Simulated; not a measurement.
## Geometry relaxation of CH3CuF (charge +1)

System: CH3CuF, charge +1.
Method: RKS PBE-D4/def2-SVP.

Figures and captions count atoms from 1; the log counts them from 0 in places.

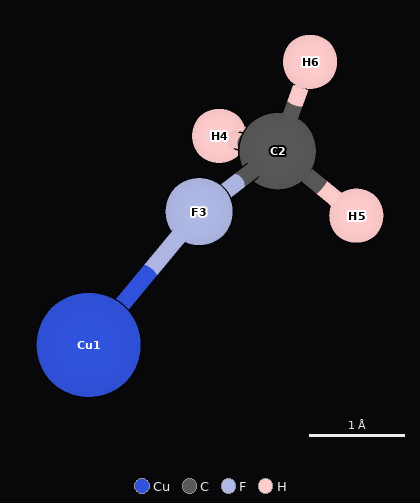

**Figure 1.** The input geometry (ball-and-stick view, seen at a tilt; atoms are numbered from 1 in the order of the input). Sticks mark near contacts. Bond lengths as drawn: Cu–F 1.99 Å, C–F 1.42 Å and C–H 1.09 Å.

**Input file**
```yaml
crystal:
  periodic: [false, false, false]
  atoms:
    - {symbol: Cu, position_ang: [-0.199500, -0.071500, -2.710500]}
    - {symbol: C, position_ang: [0.065200, 0.025400, 0.632300]}
    - {symbol: F, position_ang: [-0.328500, -0.143600, -0.724200]}
    - {symbol: H, position_ang: [0.199200, 1.093900, 0.789600]}
    - {symbol: H, position_ang: [0.996100, -0.525300, 0.757800]}
    - {symbol: H, position_ang: [-0.732400, -0.378800, 1.255000]}
basis:
  gaussian: {orbitals: def2-SVP}
total_charge: 1
hamiltonian: {xc: pbe, dispersion: d4}
relax: {f_tol: 0.03, max_steps: 250}
```

Command:
```bash
dft run in.yaml --threads 4 --pin off --events-out ev --progress --plain --max-ram 9574MiB
```

**What the program printed**
```
Functional definition: PBE
  name "PBE"
  cite "Perdew, Burke & Ernzerhof, Phys. Rev. Lett. 77, 3865 (1996) doi:10.1103/PhysRevLett.77.3865"
  parent pbe
  parameter kappa = 0.804
  parameter beta = 0.06672455060314922
  exchange = pbe_x(kappa = kappa, mu = beta*pi^2/3)
  correlation = pbe_c(beta = beta)
864 factors; their error is unknown
mean field evaluation 1: about -48397.7127 eV, gradient 1.0e2 eV
mean field evaluation 2: about -47749.7188 eV, gradient 3.0e2 eV
mean field evaluation 4: about -48410.2796 eV, gradient 5.9e1 eV
mean field evaluation 8: about -48415.2220 eV, gradient 4.3e0 eV
mean field evaluation 16: about -48415.2060 eV, gradient 6.6e-4 eV
mean field -48415.20595864 eV, -1779.2260019749 hartree, gradient 3.9e-5 eV, S^2 0.000000; 0 other end points of the search recorded, 0 dependent functions left out
the calculation of the forces begins
reference -48415.20601963 eV, -1779.2260042162 hartree; 23, 23 occupied and 51, 51 virtual orbitals, 864 factors
relax step   1: F+E_penalty+E_count = -48415.26325723 eV  Δ(F+E_penalty+E_count) = +0.000e0 eV  max|allowed force component| = 1.073e0 eV/Å  Δτ_max = 0.0000 Å  (30 SCF iters, accepted)
these checks for a lower state are left out or cut short: starts, cluster_reference, orbital_swaps, neighbouring_geometries, increment
864 factors; their error is unknown
mean field -48415.23780942 eV, -1779.2271724692 hartree, gradient 1.6e-5 eV, S^2 0.000000; 0 other end points of the search recorded, 0 dependent functions left out
the calculation of the forces begins
reference -48415.23787232 eV, -1779.2271747809 hartree; 23, 23 occupied and 51, 51 virtual orbitals, 864 factors
relax step   2: F+E_penalty+E_count = -48415.29500645 eV  Δ(F+E_penalty+E_count) = -3.175e-2 eV  max|allowed force component| = 6.038e-1 eV/Å  Δτ_max = 0.0241 Å  (29 SCF iters, accepted)
these checks for a lower state are left out or cut short: starts, cluster_reference, orbital_swaps, neighbouring_geometries, increment
864 factors; their error is unknown
mean field evaluation 32: about -48415.2560 eV, gradient 1.1e-3 eV
mean field -48415.25601143 eV, -1779.2278413808 hartree, gradient 1.5e-5 eV, S^2 0.000000; 0 other end points of the search recorded, 0 dependent functions left out
the calculation of the forces begins
reference -48415.25607798 eV, -1779.2278438265 hartree; 23, 23 occupied and 51, 51 virtual orbitals, 864 factors
relax step   3: F+E_penalty+E_count = -48415.31347985 eV  Δ(F+E_penalty+E_count) = -1.847e-2 eV  max|allowed force component| = 1.883e-1 eV/Å  Δτ_max = 0.0487 Å  (29 SCF iters, accepted)
these checks for a lower state are left out or cut short: starts, cluster_reference, orbital_swaps, neighbouring_geometries, increment
864 factors; their error is unknown
mean field -48415.26411952 eV, -1779.2281393476 hartree, gradient 2.3e-5 eV, S^2 0.000000; 0 other end points of the search recorded, 0 dependent functions left out
the calculation of the forces begins
reference -48415.26418977 eV, -1779.2281419294 hartree; 23, 23 occupied and 51, 51 virtual orbitals, 864 factors
relax step   4: F+E_penalty+E_count = -48415.32200226 eV  Δ(F+E_penalty+E_count) = -8.522e-3 eV  max|allowed force component| = 1.705e-1 eV/Å  Δτ_max = 0.0573 Å  (28 SCF iters, accepted)
these checks for a lower state are left out or cut short: starts, cluster_reference, orbital_swaps, neighbouring_geometries, increment
864 factors; their error is unknown
mean field -48415.26062479 eV, -1779.2280109186 hartree, gradient 2.3e-5 eV, S^2 0.000000; 0 other end points of the search recorded, 0 dependent functions left out
the calculation of the forces begins
reference -48415.26069948 eV, -1779.2280136635 hartree; 23, 23 occupied and 51, 51 virtual orbitals, 864 factors
relax step   5: F+E_penalty+E_count = -48415.32078795 eV  Δ(F+E_penalty+E_count) = +1.214e-3 eV  max|allowed force component| = 4.027e-1 eV/Å  Δτ_max = 0.1945 Å  (34 SCF iters, rejected (line search))
these checks for a lower state are left out or cut short: starts, cluster_reference, orbital_swaps, neighbouring_geometries, increment
864 factors; their error is unknown
mean field -48415.27687253 eV, -1779.2286080121 hartree, gradient 2.6e-5 eV, S^2 0.000000; 0 other end points of the search recorded, 0 dependent functions left out
the calculation of the forces begins
reference -48415.27694598 eV, -1779.2286107114 hartree; 23, 23 occupied and 51, 51 virtual orbitals, 864 factors
relax step   6: F+E_penalty+E_count = -48415.33577799 eV  Δ(F+E_penalty+E_count) = -1.378e-2 eV  max|allowed force component| = 5.297e-2 eV/Å  Δτ_max = 0.0971 Å  (28 SCF iters, accepted)
these checks for a lower state are left out or cut short: starts, cluster_reference, orbital_swaps, neighbouring_geometries, increment
864 factors; their error is unknown
mean field -48415.27890702 eV, -1779.2286827783 hartree, gradient 2.2e-5 eV, S^2 0.000000; 0 other end points of the search recorded, 0 dependent functions left out
the calculation of the forces begins
reference -48415.27898112 eV, -1779.2286855013 hartree; 23, 23 occupied and 51, 51 virtual orbitals, 864 factors
relax step   7: F+E_penalty+E_count = -48415.33835265 eV  Δ(F+E_penalty+E_count) = -2.575e-3 eV  max|allowed force component| = 1.062e-2 eV/Å  Δτ_max = 0.0495 Å  (29 SCF iters, accepted)
864 factors; their error is unknown
mean field evaluation 64: about -48415.3184 eV, gradient 1.7e-1 eV
```

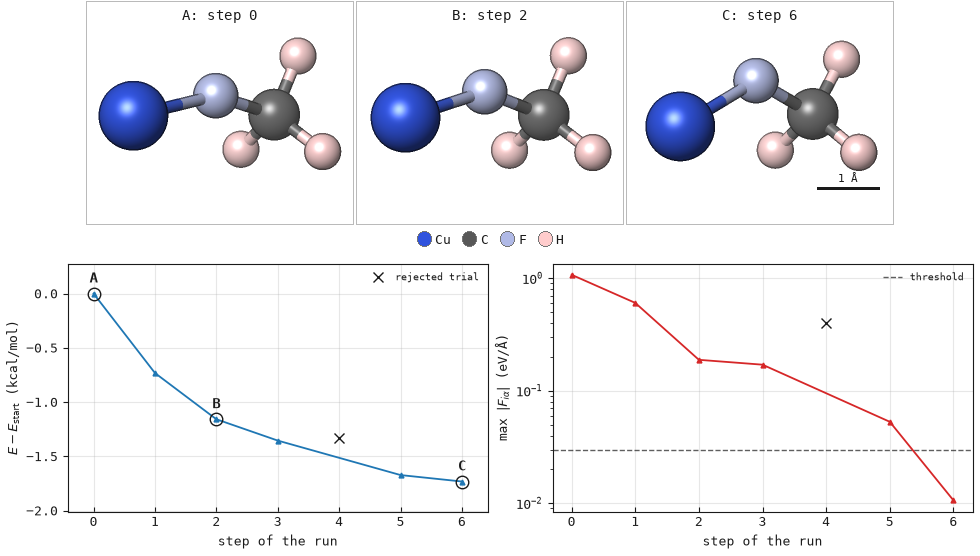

**Figure 2.** Frames of the relaxation (ball-and-stick view, seen at a tilt) above the curves, on which the letters mark them (the first geometry is step 0 here and step 1 in the log).

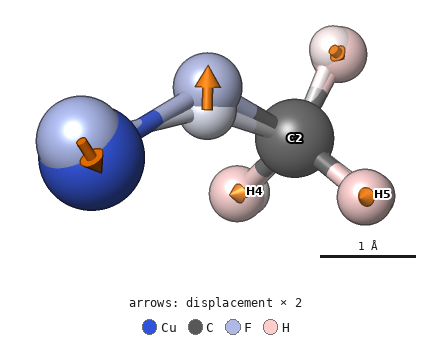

**Figure 3.** Start (faint) and end (solid) with the displacements as orange arrows, magnified 2 times (ball-and-stick view, seen at a tilt). The two geometries are laid on each other by the best rigid fit. The energy falls by 1.73 kcal/mol in 6 geometry steps. Largest force component: 1.1 eV/Å at the start, 0.011 eV/Å at the end. The line search rejected the trial step at point 4 (counted from 0) and went back. The largest moves after the best rigid fit, 0.24 Å, are those of Cu1 and F3. Largest moves by element: F 0.24 Å, Cu 0.24 Å, H 0.12 Å, C 0.04 Å. Among the contacts that change: Cu1–F3 1.992 → 1.943 Å, C2–F3 1.423 → 1.458 Å, C2–H4 1.088 → 1.105 Å. Among the angles that change: Cu1–F3–C2 158.2° → 136.0°, F3–C2–H6 107.4° → 105.3°. (Atoms are counted from 1 in the order of the input.)

```
mean field -48415.27890702 eV, -1779.2286827783 hartree, gradient 2.4e-5 eV, S^2 0.000000; 1 other end points of the search recorded, 0 dependent functions left out
the calculation of the forces begins
reference -48415.27898112 eV, -1779.2286855013 hartree; 23, 23 occupied and 51, 51 virtual orbitals, 864 factors
Total energy: -48415.33842675 eV, -1779.2308700879 hartree
Atom 0 at    -0.030295     0.012404    -2.557209 Å, force     0.002626     0.001656     0.010619 eV/Å
Atom 1 at     0.052915     0.018918     0.599786 Å, force    -0.001208     0.000179    -0.005018 eV/Å
Atom 2 at    -0.544226    -0.251350    -0.702219 Å, force    -0.003075    -0.002682     0.001941 eV/Å
Atom 3 at     0.195564     1.112007     0.674488 Å, force    -0.001111     0.001780    -0.002286 eV/Å
Atom 4 at     1.005206    -0.539424     0.646561 Å, force     0.000299    -0.002306    -0.002380 eV/Å
Atom 5 at    -0.679062    -0.352454     1.338592 Å, force     0.002469     0.001374    -0.002876 eV/Å
Dipole moment:     0.233650     0.112325    -0.123410 e Å
```

**Trajectory as extended XYZ (Å, eV, eV/Å), 7 frames, from step=1 to step=7**
```
6
Properties=species:S:1:pos:R:3:forces:R:3 step=1 energy=-48415.26326
Cu   -0.1995   -0.0715   -2.7105    0.0312   0.0120   0.3709
C     0.0652    0.0254    0.6323    0.2430   0.0857   0.0945
F    -0.3285   -0.1436   -0.7242   -0.4378  -0.1862  -1.0734
H     0.1992    1.0939    0.7896    0.0891   0.5665   0.1785
H     0.9961   -0.5253    0.7578    0.4885  -0.2677   0.1744
H    -0.7324   -0.3788    1.2550   -0.4140  -0.2103   0.2551
6
Properties=species:S:1:pos:R:3:forces:R:3 step=2 energy=-48415.29501
Cu   -0.1940   -0.0687   -2.7022    0.0372   0.0153   0.2782
C     0.0685    0.0267    0.6270    0.1633   0.0675   0.2556
F    -0.3480   -0.1524   -0.7353   -0.2397  -0.1043  -0.6038
H     0.2030    1.1063    0.7928    0.0205   0.1570   0.0127
H     1.0083   -0.5300    0.7621    0.1329  -0.0777   0.0104
H    -0.7377   -0.3817    1.2556   -0.1142  -0.0578   0.0468
6
Properties=species:S:1:pos:R:3:forces:R:3 step=3 energy=-48415.31348
Cu   -0.1666   -0.0562   -2.6640    0.0549   0.0251   0.0355
C     0.0686    0.0267    0.6223    0.0917   0.0442   0.1883
F    -0.3878   -0.1706   -0.7419   -0.1119  -0.0526  -0.0504
H     0.2048    1.1155    0.7745   -0.0196  -0.0873  -0.0565
H     1.0162   -0.5343    0.7434   -0.0801   0.0372  -0.0568
H    -0.7351   -0.3809    1.2657    0.0650   0.0334  -0.0602
6
Properties=species:S:1:pos:R:3:forces:R:3 step=4 energy=-48415.32200
Cu   -0.1285   -0.0355   -2.6547    0.0266   0.0113   0.1704
C     0.0658    0.0251    0.6190    0.0370   0.0175   0.0798
F    -0.4366   -0.1974   -0.7283   -0.0272  -0.0138  -0.1102
H     0.2033    1.1152    0.7517   -0.0101  -0.0516  -0.0641
H     1.0145   -0.5353    0.7233   -0.0495   0.0248  -0.0660
H    -0.7185   -0.3720    1.2889    0.0231   0.0117  -0.0099
6
Properties=species:S:1:pos:R:3:forces:R:3 step=5 energy=-48415.32079 accepted=F
Cu    0.0148    0.0393   -2.5534   -0.1285  -0.0668   0.3155
C     0.0502    0.0171    0.6000   -0.2534  -0.1110  -0.1732
F    -0.6045   -0.2873   -0.6886    0.4027   0.1975   0.0733
H     0.1968    1.1156    0.6468   -0.0634  -0.1362  -0.0338
H     1.0082   -0.5406    0.6251   -0.1317   0.0273  -0.0309
H    -0.6653   -0.3440    1.3701    0.1743   0.0892  -0.1509
6
Properties=species:S:1:pos:R:3:forces:R:3 step=6 energy=-48415.33578
Cu   -0.0619   -0.0065   -2.5902    0.0154   0.0076   0.0478
C     0.0568    0.0213    0.6064    0.0527   0.0221   0.0447
F    -0.5093   -0.2300   -0.7106   -0.0387  -0.0171  -0.0530
H     0.1984    1.1141    0.7027   -0.0066  -0.0401  -0.0197
H     1.0092   -0.5379    0.6697   -0.0370   0.0205  -0.0160
H    -0.6930   -0.3609    1.3220    0.0143   0.0071  -0.0038
6
Properties=species:S:1:pos:R:3:forces:R:3 step=7 energy=-48415.33835
Cu   -0.0303    0.0124   -2.5572    0.0026   0.0017   0.0106
C     0.0529    0.0189    0.5998   -0.0012   0.0002  -0.0050
F    -0.5442   -0.2514   -0.7022   -0.0031  -0.0027   0.0019
H     0.1956    1.1120    0.6745   -0.0011   0.0018  -0.0023
H     1.0052   -0.5394    0.6466    0.0003  -0.0023  -0.0024
H    -0.6791   -0.3525    1.3386    0.0025   0.0014  -0.0029
```

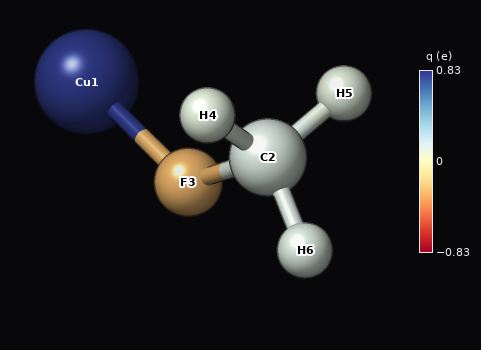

**Figure 4.** Mulliken charges, as the colour of each atom (ball-and-stick view, seen at a tilt; atoms are numbered from 1 in the order of the input; Mulliken charges depend strongly on the basis). By element: Cu +0.79, C +0.13, F −0.26 and H +0.11 to +0.12 e.

**Results in brief**

- outcome: converged
- total energy: −48415.3384 eV
- mean-field energy: −48415.2790 eV
- dispersion energy: −0.0594 eV
- SCF solution under orbital rotations: stable
- largest force (length of the vector) at the end: 0.011 eV/Å
- hardware: 4 threads of AMD EPYC, 31 GiB of memory available, shared host
- wall time: 4.7 s (CPU time 15 s)
- peak memory: 0.16 GiB
